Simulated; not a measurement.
# Charge state −1 of V_O in Al2O3 (R-3c)

One charge state (−1) of a vacancy in Al2O3 (R-3c), run in a cell of 80 host atoms with 1 O taken out.

Program: an electronic-structure code. Level of theory: plane-wave PAW DFT, PBEsol and r2SCAN; relaxation and single points of a defect supercell at fixed charge in a uniform background. Results are calculated unless marked as measured.

## 1. The starting structure

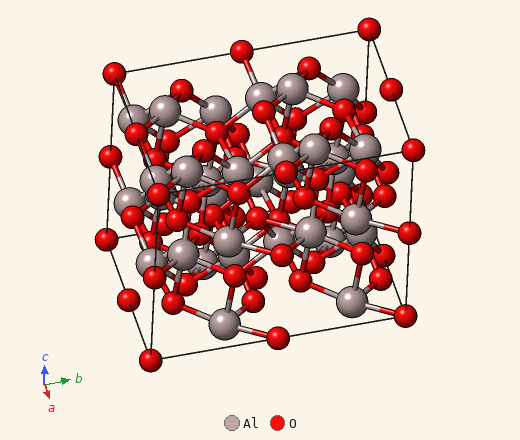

The cell as given, slightly off an axis (aluminium light grey, oxygen red). Bonds to atoms that aren't drawn are left out. Some periodic images of atoms are drawn too.

The cell holds 79 atoms: 32 Al and 47 O. Its edges and angles: a = 10.278 Å, b = 10.278 Å, c = 10.278 Å, α = 55.3°, β = 55.3°, γ = 55.3°. It derives from Al2O3 (space group R-3c). Nearest the centre at fractional (0.625, 0.278, 0.472): Al2 at 1.86 Å, Al41 at 1.86 Å, Al52 at 1.97 Å, Al53 at 1.97 Å, O16 at 2.53 Å, O79 at 2.53 Å, O18 at 2.62 Å, O57 at 2.62 Å. The cell carries charge −1.

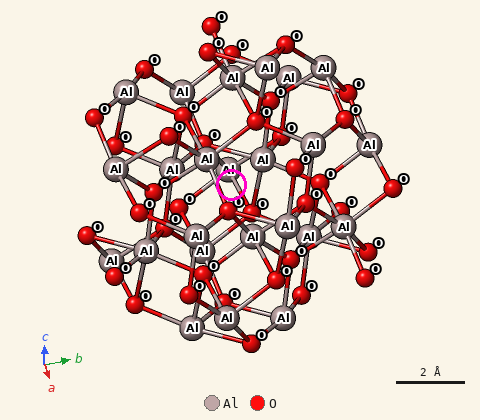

The atoms within 5 Å of the centre. A ring marks the centre wherever it is empty.

Structure file:

```xyz
79
Lattice="4.7733 2.7559 8.6752 -4.7733 2.7559 8.6752 0.0000 -5.5117 8.6752" Properties=species:S:1:pos:R:3 pbc="T T T"
Al    0.0000    0.0000    8.4317
Al    0.0000    0.0000   11.0876
Al    0.0000    0.0000    1.9253
Al    0.0000    0.0000    4.5811
O     0.9268   -1.3779    5.4220
O     1.6567    0.1137    7.5908
O    -1.6567   -0.1137    5.4220
O     0.7299    1.4916    5.4220
O    -0.7299   -1.4916    7.5908
O    -0.9268    1.3779    7.5908
Al    0.0000   -2.7559   12.7694
Al    0.0000   -2.7559   15.4252
Al    0.0000   -2.7559    6.2629
Al    0.0000   -2.7559    8.9188
O     0.9268   -4.1338    9.7597
O     1.6567   -2.6422   11.9285
O    -1.6567   -2.8696    9.7597
O     0.7299   -1.2642    9.7597
O    -0.7299   -4.2475   11.9285
O    -0.9268   -1.3779   11.9285
Al   -2.3867    1.3779   12.7694
Al   -2.3867    1.3779   15.4252
Al   -2.3867    1.3779    6.2629
Al   -2.3867    1.3779    8.9188
O    -1.4598    0.0000    9.7597
O    -0.7299    1.4916   11.9285
O    -4.0434    1.2642    9.7597
O    -1.6567    2.8696    9.7597
O    -3.1166   -0.1137   11.9285
O    -3.3135    2.7559   11.9285
Al   -2.3867   -1.3779   17.1070
Al   -2.3867   -1.3779   19.7628
Al   -2.3867   -1.3779   10.6005
Al   -2.3867   -1.3779   13.2564
O    -1.4598   -2.7559   14.0973
O    -0.7299   -1.2642   16.2661
O    -4.0434   -1.4916   14.0973
O    -1.6567    0.1137   14.0973
O    -3.1166   -2.8696   16.2661
O    -3.3135    0.0000   16.2661
Al    2.3867    1.3779   12.7694
Al    2.3867    1.3779   15.4252
Al    2.3867    1.3779    6.2629
Al    2.3867    1.3779    8.9188
O     3.3135    0.0000    9.7597
O     4.0434    1.4916   11.9285
O     0.7299    1.2642    9.7597
O     3.1166    2.8696    9.7597
O     1.4598    2.7559   11.9285
Al    2.3867   -1.3779   17.1070
Al    2.3867   -1.3779   19.7628
Al    2.3867   -1.3779   10.6005
Al    2.3867   -1.3779   13.2564
O     3.3135   -2.7559   14.0973
O     4.0434   -1.2642   16.2661
O     0.7299   -1.4916   14.0973
O     3.1166    0.1137   14.0973
O     1.6567   -2.8696   16.2661
O     1.4598    0.0000   16.2661
Al    0.0000    2.7559   17.1070
Al    0.0000    2.7559   19.7628
Al    0.0000    2.7559   10.6005
Al    0.0000    2.7559   13.2564
O     0.9268    1.3779   14.0973
O     1.6567    2.8696   16.2661
O    -1.6567    2.6422   14.0973
O     0.7299    4.2475   14.0973
O    -0.7299    1.2642   16.2661
O    -0.9268    4.1338   16.2661
Al    0.0000    0.0000   21.4446
Al    0.0000    0.0000   24.1004
Al    0.0000    0.0000   14.9382
Al    0.0000    0.0000   17.5940
O     0.9268   -1.3779   18.4349
O     1.6567    0.1137   20.6037
O    -1.6567   -0.1137   18.4349
O     0.7299    1.4916   18.4349
O    -0.7299   -1.4916   20.6037
O    -0.9268    1.3779   20.6037
```

Screening for the image-charge correction: ε∞ = (3.29, 3.29, 3.26), ε0 = (9.66, 9.66, 11.75), from a response run on this crystal (DFPT, PBEsol) at that run's own cell.

The cell's shortest repeat is 9.5 Å.

Spin is on, and the cell's moment is fixed at 1 μB.

## 2. Relaxing the atoms, PBEsol

Each atom starts 0.05 Å or so off its site in a random direction: a symmetric start keeps its symmetry, and would miss off-centre moves and Jahn–Teller distortions. Forces are taken at one point at (¼, ¼, ¼). The cell holds 1 electron more than the neutral one, with a uniform background that keeps it neutral on the whole. The electron count is odd, so at least one spin is unpaired; this run locks the moment at 1 μB.

qm1_M1.relax/input.yaml reads:

```yaml
crystal:
  lattice:
    - [2.38665266, 1.37793456, 4.33762254]
    - [-2.38665266, 1.37793456, 4.33762254]
    - [0.0, -2.75586912, 4.33762254]
  atoms:
    - { symbol: Al, position: [0.6479532, 0.6479532, 0.6479532] }
    - { symbol: Al, position: [0.8520468, 0.8520468, 0.8520468] }
    - { symbol: Al, position: [0.1479532, 0.1479532, 0.1479532] }
    - { symbol: Al, position: [0.3520468, 0.3520468, 0.3520468] }
    - { symbol: O, position: [0.44416831, 0.05583169, 0.75] }
    - { symbol: O, position: [0.94416831, 0.25, 0.55583169] }
    - { symbol: O, position: [0.05583169, 0.75, 0.44416831] }
    - { symbol: O, position: [0.75, 0.44416831, 0.05583169] }
    - { symbol: O, position: [0.25, 0.55583169, 0.94416831] }
    - { symbol: O, position: [0.55583169, 0.94416831, 0.25] }
  supercell: [2, 2, 2]
  defects: [{ vacancy: 48 }]
total_charge: -1
basis:
  ecutwfc: 420
  xc_grid: 2
hamiltonian:
  xc: pbesol
  pseudopotentials: { kind: paw, paw: { folder: soft_1 }, xc_functional: pbe }
kpoints:
  mp_grid: { grid: [1, 1, 1], shift: [0.25, 0.25, 0.25] }
magnetization:
  spin_polarized: true
  initial_magnetization: 1
  spin_locking: { lock_magnetization: hard }
scf:
  occupations: { method: fixed }
  max_iter: 100
output:
  forces: true
  charged_corrections: { epsilon: [3.29, 3.29, 3.26], static_epsilon: [9.66, 9.66, 11.75] }
relax:
  f_tol: 0.02
  max_steps: 80
  random_displacement: { amplitude: 0.05, seed: 6125 }
checkpoint:
  write: "../qm1_M1.relax.run"
  compress: false
  write_wavefunctions: true
  write_every: 100000
```

Launch:

```sh
$ dft run input.yaml --threads 4 --pin off --max-ram 7536MiB --backend cpu --events-out ev --progress --plain --runs-dir out
```

Numbers of over 12 decimals in the logs are rounded to 6 here.

Log:

```text
[... repeated set-up lines and file paths are left out, and long positions are rounded to six places ...]
Engine: dft, aarch64-unknown-linux-gnu
Pseudopotentials: kind: paw
Pseudopotential: Al, paw, valence charge 3, recommended cutoff 420 eV (normal), soft_1/Al.paw
Pseudopotential: O, paw, valence charge 6, recommended cutoff 420 eV (normal), soft_1/O.paw
Functional definition: PBEsol
  exchange = pbesol_x
  correlation = pbesol_c
Crystal: 79 atoms, lattice volume = 684.717 Å³
Basis set: ecut = 420 eV, 13355 PW (Γ), exchange–correlation on 144×144×144 points (8 copies of the dense FFT grid, shifted against one another)
Bands: 269, of which v1, the nominal top of the filled ones, is band 190 counted from 1 (189 counted from 0)
Symmetry: 1 space group operations
k-points: 1
Non-local potential: Al, projectors of the file, l = 0: 2, l = 1: 2, l = 2: 1
Non-local potential: O, projectors of the file, l = 0: 2, l = 1: 2, l = 2: 1
PAW form: soft (Blöchl's): semilocal exchange-correlation on the pseudo side does not see the compensation charge
PAW frozen core: Al, regenerated for the run's functional, and the local potential with it (the file was generated under x = pbe(κ = 0.804, μ = 0.219515), c = pbe(β = 0.066725))
PAW frozen core: O, regenerated for the run's functional, and the local potential with it (the file was generated under x = pbe(κ = 0.804, μ = 0.219515), c = pbe(β = 0.066725))
PAW one-centre angular grid: Al, 110 points (default); XC on 64 Gauss nodes
PAW one-centre angular grid: O, 110 points (default); XC on 64 Gauss nodes
Initial density: superposition of atomic densities (chi_scale 0.1, normalization cell, long waves kept (reshape's long-wave potential 0.18 eV rms))
Starting moments: Σ|m| = 1 μB on 79 of 79 sites
Initial wavefunctions: pseudopotential atomic-orbital guess
Functional: x = pbesol(κ = 0.804, μ = 0.123457), c = pbesol(β = 0.046)
SCF iter   1: F=—  HF=-43272.659571 eV  |F-HF|=—  |Δ(HF+E_count)|=         —  Δρ=5.54e-2 (↑5.47e-2 ↓5.54e-2)  dr2=8.01e1  dr2_m=3.49e-3  M=1.000 μB ∫|m|=1.001 μB  β_m=0.30  ethr=3.10e-3  ⟨swp⟩=5.0  Hψ=1634  notcnv=0  defer=152
preconditioner: auto → Resta (q_TF=auto, 2.472 Å⁻¹)  ε∞=3.3  [insulator: Δε(μ)=0.567 eV  Ē_g=18.148 eV  n_scr=174 (ndim 8)  ℏωp=27.6 eV  f_vac=0.000  ε∞_Penn≈3.3]
spin=Collinear: Resta preconditioning applied to the charge; magnetization (m = ρ↑ − ρ↓) channel mixes plain (no charge-response kernel on spin).
SCF iter   2: F=—  HF=-43255.873047 eV  |F-HF|=—  |Δ(HF+E_count)|=    1.68e1  Δρ=2.75e-2 (↑2.69e-2 ↓2.75e-2)  dr2=2.05e1  dr2_m=1.88e-3  M=1.000 μB ∫|m|=1.003 μB  β_m=0.44  ethr=3.10e-3  ⟨swp⟩=2.0  Hψ=900  notcnv=0  defer=150
SCF iter   3: F=—  HF=-43250.495730 eV  |F-HF|=—  |Δ(HF+E_count)|=    5.38e0  Δρ=1.18e-2 (↑1.16e-2 ↓1.18e-2)  dr2=1.95e0  dr2_m=4.10e-4  M=1.000 μB ∫|m|=1.011 μB  β_m=0.69  ethr=3.10e-3  ⟨swp⟩=2.0  Hψ=770  notcnv=0  defer=152
SCF iter   4: F=—  HF=-43250.107453 eV  |F-HF|=—  |Δ(HF+E_count)|=   3.88e-1  Δρ=8.67e-4 (↑8.67e-4 ↓8.49e-4)  dr2=1.25e-2  dr2_m=1.59e-5  M=1.000 μB ∫|m|=1.023 μB  β_m=0.76  ethr=5.15e-4  ⟨swp⟩=2.0  Hψ=479  notcnv=0  defer=154
SCF iter   5: F=—  HF=-43250.111569 eV  |F-HF|=—  |Δ(HF+E_count)|=   4.12e-3  Δρ=3.90e-4 (↑3.90e-4 ↓3.75e-4)  dr2=2.83e-3  dr2_m=2.95e-6  M=1.000 μB ∫|m|=1.023 μB  β_m=0.76  ethr=3.30e-6  ⟨swp⟩=3.0  Hψ=825  notcnv=0  defer=155
SCF iter   6: F=—  HF=-43250.112309 eV  |F-HF|=—  |Δ(HF+E_count)|=   7.41e-4  Δρ=1.72e-4 (↑1.68e-4 ↓1.72e-4)  dr2=6.06e-4  dr2_m=4.79e-7  M=1.000 μB ∫|m|=1.022 μB  β_m=0.76  ethr=7.46e-7  ⟨swp⟩=2.0  Hψ=767  notcnv=0  defer=155
SCF iter   7: F=—  HF=-43250.112371 eV  |F-HF|=—  |Δ(HF+E_count)|=   6.16e-5  Δρ=3.25e-5 (↑3.25e-5 ↓3.23e-5)  dr2=3.01e-5  dr2_m=2.32e-8  M=1.000 μB ∫|m|=1.022 μB  β_m=0.86  ethr=1.60e-7  ⟨swp⟩=2.0  Hψ=681  notcnv=0  defer=155
SCF iter   8: F=-43250.112383 eV  HF=-43250.112387 eV  |F-HF|=3.60e-6  |Δ(HF+E_count)|=   1.59e-5  Δρ=1.79e-5 (↑1.79e-5 ↓1.77e-5)  dr2=6.85e-6  dr2_m=1.56e-9  M=1.000 μB ∫|m|=1.022 μB  ethr=2.64e-9  ⟨swp⟩=3.5  Hψ=1305  notcnv=0
SCF 1 converged in 8 iterations: F = -43250.112383 eV  dr2 = 6.85e-6
  greatest PAW one-centre occupation: 0.863 electrons in one spin orbital (limit 2), on the O atom at site 67 (counted from 0), in its partial waves of l = 0
relax step   1: F+E_penalty+E_count = -43250.11238324 eV  Δ(F+E_penalty+E_count) = +0.000e0 eV  max|allowed force component| = 1.530e0 eV/Å  Δτ_max = 0.0000 Å  (8 SCF iters, dr2 threshold 1.00e-5 eV, accepted)
[... the SCF cycles and remarks between the steps are left out from here to the last step ...]
relax step   2: F+E_penalty+E_count = -43251.16530314 eV  Δ(F+E_penalty+E_count) = -1.053e0 eV  max|allowed force component| = 1.055e0 eV/Å  Δτ_max = 0.0427 Å  (5 SCF iters, dr2 threshold 1.00e-4 eV, accepted)
relax step   3: F+E_penalty+E_count = -43251.91330071 eV  Δ(F+E_penalty+E_count) = -7.480e-1 eV  max|allowed force component| = 1.115e-1 eV/Å  Δτ_max = 0.0779 Å  (5 SCF iters, dr2 threshold 6.95e-5 eV, accepted)
relax step   4: F+E_penalty+E_count = -43251.91974283 eV  Δ(F+E_penalty+E_count) = -6.442e-3 eV  max|allowed force component| = 2.415e-2 eV/Å  Δτ_max = 0.0183 Å  (5 SCF iters, dr2 threshold 7.78e-7 eV, accepted)
SCF iter   1: F=—  HF=-43251.919531 eV  |F-HF|=—  |Δ(HF+E_count)|=         —  Δρ=6.47e-5 (↑6.45e-5 ↓6.47e-5)  dr2=9.42e-5  dr2_m=1.89e-6  M=1.000 μB ∫|m|=1.022 μB  β_m=0.30  ethr=3.94e-7  ⟨swp⟩=5.0  Hψ=1053  notcnv=0  defer=155
SCF iter   2: F=—  HF=-43251.919974 eV  |F-HF|=—  |Δ(HF+E_count)|=   4.43e-4  Δρ=4.61e-5 (↑4.61e-5 ↓4.46e-5)  dr2=4.44e-5  dr2_m=1.32e-6  M=1.000 μB ∫|m|=1.022 μB  β_m=0.61  ethr=2.49e-8  ⟨swp⟩=1.5  Hψ=555  notcnv=0  defer=150
SCF iter   3: F=—  HF=-43251.919966 eV  |F-HF|=—  |Δ(HF+E_count)|=   8.54e-6  Δρ=1.13e-5 (↑1.13e-5 ↓1.05e-5)  dr2=2.49e-6  dr2_m=7.39e-8  M=1.000 μB ∫|m|=1.022 μB  β_m=0.62  ethr=1.17e-8  ⟨swp⟩=2.0  Hψ=673  notcnv=0  defer=150
SCF iter   4: F=—  HF=-43251.919965 eV  |F-HF|=—  |Δ(HF+E_count)|=   2.82e-7  Δρ=3.35e-6 (↑3.35e-6 ↓3.11e-6)  dr2=2.46e-7  dr2_m=6.33e-9  M=1.000 μB ∫|m|=1.022 μB  β_m=0.72  ethr=6.57e-10  ⟨swp⟩=2.0  Hψ=675  notcnv=0  defer=150
iter 5 did not close the SCF: its close was put off for a magnetic moment that had not settled (scf_convergence_deferred on its scf_iter line)
SCF iter   5: F=-43251.919965 eV  HF=-43251.919965 eV  |F-HF|=7.39e-9  |Δ(HF+E_count)|=   2.39e-8  Δρ=9.48e-7 (↑9.48e-7 ↓8.95e-7)  dr2=1.84e-8  dr2_m=4.42e-10  M=1.000 μB ∫|m|=1.022 μB  β_m=0.76  ethr=2.64e-11  ⟨swp⟩=3.5  Hψ=1256  notcnv=0
SCF iter   6: F=-43251.919965 eV  HF=-43251.919965 eV  |F-HF|=1.57e-9  |Δ(HF+E_count)|=  3.35e-10  Δρ=4.15e-7 (↑3.67e-7 ↓4.15e-7)  dr2=2.91e-9  dr2_m=5.77e-11  M=1.000 μB ∫|m|=1.022 μB  ethr=4.87e-12  ⟨swp⟩=1.0  Hψ=1288  notcnv=0
SCF 5 converged in 6 iterations: F = -43251.919965 eV  dr2 = 2.91e-9
relax step   5: F+E_penalty+E_count = -43251.91996526 eV  Δ(F+E_penalty+E_count) = -2.224e-4 eV  max|allowed force component| = 1.083e-2 eV/Å  Δτ_max = 0.0055 Å  (6 SCF iters, accepted)
NSCF: frozen V_eff on 1 k-points
the band table was solved once a step of the walk had ended and its energy, with any forces and stress, was formed, with the checks that follow a solve (2817 applications of the Hamiltonian). They found nothing against the state; [...]
SCF converged after 6 iterations
Stability checked in part: among states of this total moment the steps that led to this state did not find it unstable. No probe was made; neither looks for a lower state of another moment (fixed_total_moment; see scf.lower_state_search)
Magnetization: 1.0000 μB (190.0000 up, 189.0000 down)
Absolute magnetization: 1.0219 μB (∫|ρ↑−ρ↓|, with the PAW one-centre terms)
Spin contamination: 0.0003 ħ² per cell (⟨S²⟩ above its minimum at these occupations)
Per-site moments (μB) at R_I (Å): [(0.00423036, 0.769069), (0.00790806, 0.775885), (0.0030846, 0.766972), [... 76 left out ...]
Free energy (F): -43251.919965 eV
Harris-Foulkes:  -43251.919965 eV  (|F-HF|=1.57e-9)
Internal energy: -43251.919965 eV  (E = F + TS)
E sigma→0 (E₀):  -43251.919965 eV
Fermi energy:    13.797183 (↑ 13.797183, ↓ 9.726175) eV
--- Per-component energies (eV) ---
  E_band       = 427.918694
  E_kinetic    = 8936.515284
  E_local      = -15737.243145  (includes V_loc(G=0)·N_el)
  E_nonlocal   = 2777.604420
  E_hartree    = 5984.521565
  E_xc         = -4618.940083
  E_vxc        = -5336.100946  (∫ρ·V_xc dr)
  E_paw        = -22021.471949  (= ΣΔE_a)
  E_vpaw       = -2181.939141  (= ΣTr[D̂ρ^β])
  E_aug_tail   = 0.037192  (compensation charges beyond the density's cutoff)
  E_ewald      = -18575.214230
  E_core_change = 2.270982  (= ΣΔE_core)
  E_smearing   = -0.000000  (= −TS)
  E_closure    = 0.000000  (closes the sum)
  E_deformation_potential = -18.414363  (in the stress; not in F)
  Σ components = -43251.919965   (vs F -43251.919965, Δ=0.00e0)
--- Forces (eV/Å), atoms counted from 1 ---
  atom   1  Al    -0.00036993    -0.00074417    -0.00046309
  atom   2  Al    -0.00575437    -0.00486082    -0.01082818
  [... 13 atoms left out ...]
  atom  16  O      0.00052265     0.00923050     0.00053331
  [... 1 atom left out ...]
  atom  18  O     -0.00001564    -0.00189278     0.00184927
  [... 22 atoms left out ...]
  atom  41  Al     0.00773213     0.00047834     0.01036366
  [... 3 atoms left out ...]
  atom  45  O     -0.00096744     0.00082570     0.00385539
  [... 6 atoms left out ...]
  atom  52  Al    -0.00155980     0.00089189    -0.00571200
  atom  53  Al     0.00121143     0.00149109     0.00646768
  [... 2 atoms left out ...]
  atom  56  O     -0.00015077     0.00129725    -0.00374415
  atom  57  O      0.00157654    -0.00036644    -0.00112317
  [... 21 atoms left out ...]
  atom  79  O     -0.00726321     0.00296852    -0.00098030
  max |Σ_I F_I| component: 2.50e-6 eV/Å
--- Charged-cell corrections in eV (Makov–Payne, q = -1.000 e, ε = [9.660, 9.660, 11.750]) ---
  F (periodic)     = -43251.919965  (uncorrected; the corrections below are reported, never added to it)
  E_corr1          = +0.228800  (monopole, q²α_M/2ε̄L, of the cell on which ε is isotropic)
  F Makov-Payne    = -43251.691166  (F + E_corr1; no measured alignment; for a localised charge, not one spread in a band: unchecked)
  no potential alignment in this run, which stands beside a crystal: run the host's input off dft write-host-input, and read the two finished runs by dft place-levels (neither reads a slab, a wire or a sheet, whose cell leaves a vacuum)
--- Band table (eV) ---
  k-point 0 ↑: bands = ["-11.6417", "-11.1272", "-10.6951", "-10.6821", [... 261 left out ...] "20.2945", "20.3790", "20.4333", "20.5048"]
  k-point 0 ↓: bands = ["-11.6265", "-11.1127", "-10.6814", "-10.6685", [... 261 left out ...] "20.3338", "20.4158", "20.4680", "20.5400"]
--- Relaxed structure (5 steps of the walk, 5 accepted, 0 SCFs on fresh bases) ---
  F+E_penalty+E_count = -43251.91996526 eV   max|allowed force component| = 1.083e-2 eV/Å
  atoms:
    - { symbol: Al, position: [0.324321, 0.325215, 0.324788] }
    - { symbol: Al, position: [0.438731, 0.418336, 0.428000] }
    [... 13 atoms left out ...]
    - { symbol: O, position: [0.473654, 0.126885, 0.775688] }
    [... 1 atom left out ...]
    - { symbol: O, position: [0.375089, 0.220679, 0.528480] }
    [... 22 atoms left out ...]
    - { symbol: Al, position: [0.812247, 0.322469, 0.332061] }
    [... 3 atoms left out ...]
    - { symbol: O, position: [0.722821, 0.029041, 0.374840] }
    [... 6 atoms left out ...]
    - { symbol: Al, position: [0.573522, 0.074186, 0.573826] }
    - { symbol: Al, position: [0.677387, 0.176633, 0.676232] }
    [... 2 atoms left out ...]
    - { symbol: O, position: [0.528098, 0.375606, 0.721395] }
    - { symbol: O, position: [0.875825, 0.221971, 0.529755] }
    [... 21 atoms left out ...]
    - { symbol: O, position: [0.777263, 0.974777, 0.623541] }
```

The job ended after 81 s (4 threads of Arm Neoverse V1, shared host; peak memory 2.2 GiB).

Relaxation path:

```
step  energy less that of the first step (eV)  largest force component (eV/Å)
   1                                   0.0000                          1.5302
   2                                  -1.0529                          1.0546
   3                                  -1.8009                          0.1115
   4                                  -1.8074                          0.0242
   5                                  -1.8076                          0.0108
```

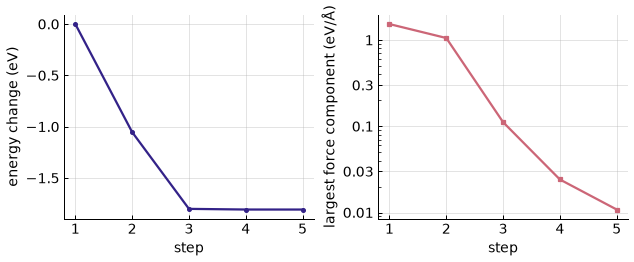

Energy and largest force along the relaxation.

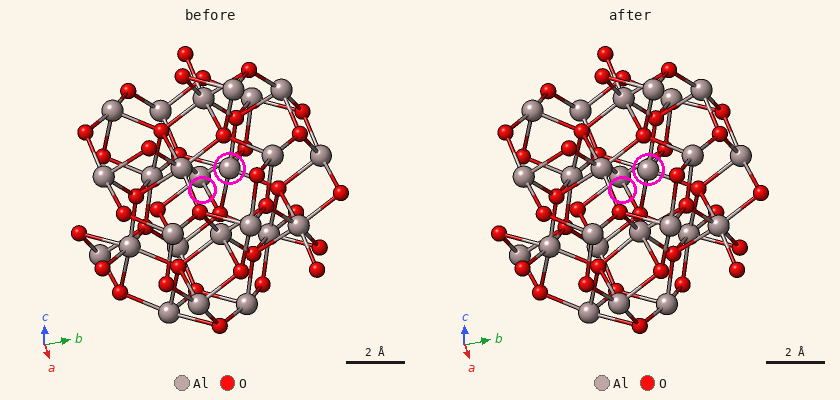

Before and after: the atoms that start within 5 Å of the centre. Al2, which moves most, is ringed if it is among them. A ring with no atom in it marks the empty centre.

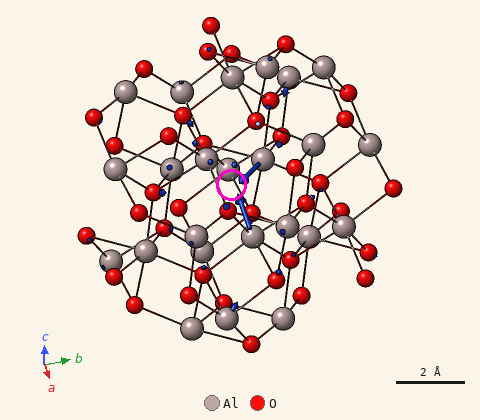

Displacements in the relaxation from the typed sites near the centre, exaggerated, the mean shift taken out; the longest in the cell stands for 0.11 Å. A ring marks the centre wherever it is empty.

The atoms that moved most (Å, from the sites as typed, ahead of the random displacement, the mean shift of all atoms taken out):

```
atom      dx      dy      dz  length
 Al2   0.097   0.001   0.053   0.110
Al41  -0.049  -0.083  -0.053   0.110
Al33   0.021   0.017  -0.004   0.027
 Al4  -0.025  -0.009   0.004   0.027
 O79  -0.017   0.012  -0.003   0.021
 O16  -0.002   0.020   0.003   0.021
 O18   0.006  -0.008  -0.014   0.018
 O57   0.004  -0.010   0.014   0.018
```

The largest force component ends at 0.0108 eV/Å, within the tolerance of 0.02 eV/Å. The energy fell by 1.81 eV, counted from the randomly displaced start.

Neighbours of the ideal centre at the end:

```
atom  distance (Å)
 Al2         1.748
Al41         1.757
Al52         1.974
Al53         1.985
 O16         2.507
 O79         2.508
 O18         2.630
 O57         2.644
```

[end of part 1 of 2]

[Logs are printed without paths, hosts, clocks, repeated set-up lines and the standing remarks that a program may print on its own settings, such as how far it seeks lower states.]

[Hosts, paths, dates, database ids (printed as entryN), source tags and the programs' standing remarks are cut or masked in the printed files.]

[A defect's name tells the site on which it was built; relaxed atoms can leave that site.]

[For some hosts the program warned that the k-mesh of the response run may be too coarse for force constants and the static dielectric constant; such warnings are not shown here.]
